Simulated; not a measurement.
**SbPd: a single-point run**

Wanted: a converged single-point run for SbPd, and a check of what comes out. The structure is shown as the input types it.

The COD entry's cell or inner coordinates are ideal or old and differ from later refinements, so a difference from it is no clean test against experiment.

Method: DFT, PBE, all-electron LAPW, scalar-relativistic.

### 1 The starting structure

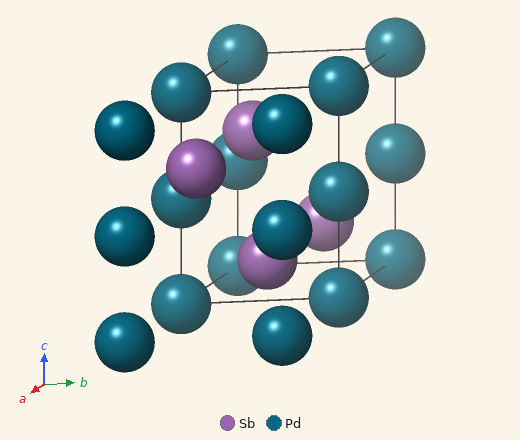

The starting structure, seen slightly off an axis (antimony purple, palladium blue). 2×1×1 cells are drawn. Atoms on the faces are drawn again on the opposite ones.

As a file:

```
CELL_PARAMETERS angstrom
4.07000 0.00000 0.00000
-2.03500 3.52472 0.00000
0.00000 0.00000 5.58200
ATOMIC_POSITIONS crystal
Sb 0.33333 0.66667 0.25000
Sb 0.66667 0.33333 0.75000
Pd 0.00000 0.00000 0.00000
Pd 0.00000 0.00000 0.50000
```

### 2 The calculation

Input file input.yaml:

```yaml
crystal:
  lattice:
    - [4.0699985306, 0.0, 0.0]
    - [-2.0349992653, 3.5247221209, 0.0]
    - [0.0, 0.0, 5.582]
  atoms:
    - { symbol: Sb, position: [0.3333333333, 0.6666666667, 0.25] }
    - { symbol: Sb, position: [0.6666666667, 0.3333333333, 0.75] }
    - { symbol: Pd, position: [0.0, 0.0, 0.0] }
    - { symbol: Pd, position: [0.0, 0.0, 0.5] }
kpoints:
  mp_grid: { grid: [9, 9, 6] }
  band_path:
    path:
      - [0.0, 0.0, 0.0]
      - [0.5, 0.0, 0.0]
      - [0.3333333333, 0.3333333333, 0.0]
      - [0.0, 0.0, 0.0]
      - [0.0, 0.0, 0.5]
      - [0.5, 0.0, 0.5]
      - [0.3333333333, 0.3333333333, 0.5]
      - [0.0, 0.0, 0.5]
      - [0.5, 0.0, 0.5]
    npoints: 14
scf:
  occupations: { method: fermi_dirac, width: 0.05 }
  mixing: { algorithm: anderson, beta: 1.5, ndim: 1, preconditioner: none }
  max_iter: 50
hamiltonian:
  xc: pbe
  pseudopotentials: { kind: all_electron, lapw: { basis_error: 0.001 } }
output:
  forces: true
  stress: true
  eigenvalues: true
  populations: true
```

The run is started by

```
$ dft run input.yaml --threads 1 --pin off --max-ram 4096MiB --backend cpu --events-out ev --progress --plain --runs-dir out
```

The program printed:

```text
Error: invalid value for `scf.mixing.beta`: must be finite and in (0, 1]; got 1.5
```

Run time: 0.03 s. Hardware: 1 thread of Intel Xeon 6975P-C (Granite Rapids), shared host; peak memory 0.045 GiB.

### 3 Reading the log

Nothing was computed: the input was turned down at the start. The line that matters: «invalid value for `scf.mixing.beta`: must be finite and in (0, 1]; got 1.5»

The program checks this value's range before starting, and it fails the check.

The cure: set an allowed value.

### 4 Results

| quantity | value |
| --- | --- |
| ending | refused |
| cause | value out of range |

What this shows: Nothing from this run should be quoted.
